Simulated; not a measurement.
# Atoms in LaI

LaI (space group P6₃/mmc, No. 194); a = 3.977 Å and c = 9.788 Å. This is the relaxed structure, by r²SCAN.

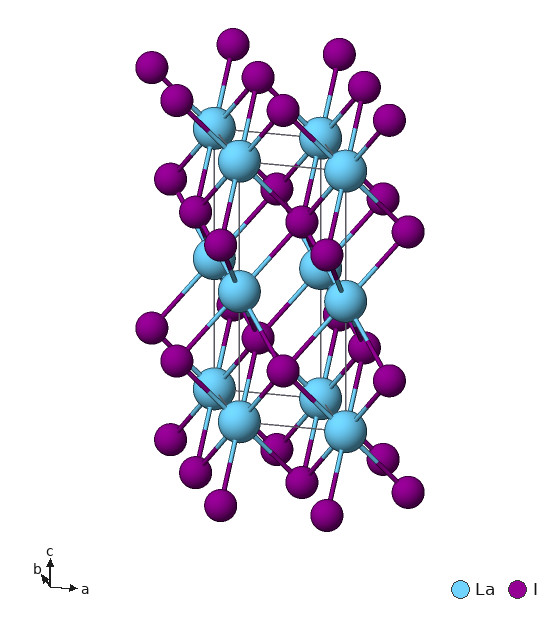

Thin lines mark the conventional cell. Atoms beyond the cell are drawn where they complete the neighbours of those inside.

## Questions

1. How many I atoms surround each La, and how far away?
2. And seen from I: to which atoms is it bound?
3. Which formula do these two numbers give?

## Answers

1. Six I, 3.36 Å away.
2. To six La.
3. Each La has 6 bonds to I and each I has 6 to La, so there is 6/6 = 1 I for each La: LaI.

Whether LaI takes this structure at room conditions isn't tested here.

The run (cell relaxation, r2SCAN, LaI, 4 atoms, k-mesh 11×11×4, cutoff 500 eV) took 98 s on 1 thread of Arm Neoverse V1, shared host.
